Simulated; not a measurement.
# Monolayer ScCl₃: bands and energy distribution curves

A single sheet of ScCl₃, cut from the crystal (space group R3̄), with relaxed atoms (a = 6.384 Å in the plane). On the left, the states along lines of the zone; on the right, cuts at fixed wave vector, each scaled to its own maximum. Calculated with the PBEsol functional (a plane-wave cutoff of 420 eV and 6 × 6 × 1 k-points). Zero is the highest filled state on the path.

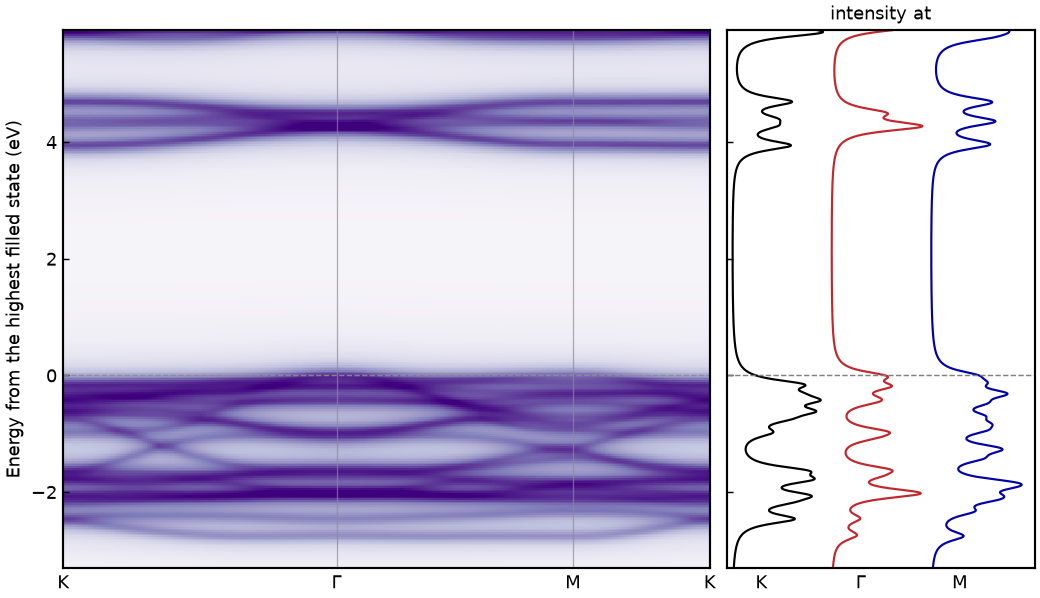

The gap on the path is 3.94 eV and direct to within 0.02 eV, at M. Read downwards, the filled peaks at Γ begin at −0.03, −0.18 and −0.42 eV.

For this picture levels are drawn 200 meV wide (full width at half height), and joined by number between the computed points, so a crossing can look like a narrow gap; dark means much weight. No photoemission matrix elements are included. Photoemission itself sees only the part below zero. Whether ScCl₃ takes this crystal structure at room conditions isn't tested here. Gaps from this functional are too small as a rule. Spin–orbit coupling is left out.

Cost of the run (SCF, states at listed k-points, fields at the nuclei and DOS, PBEsol, ScCl3, 8 atoms, k-mesh 6×6×1, cutoff 420 eV): 17 s of wall time on 4 threads of AMD EPYC 7B13 (Zen 3), shared host.
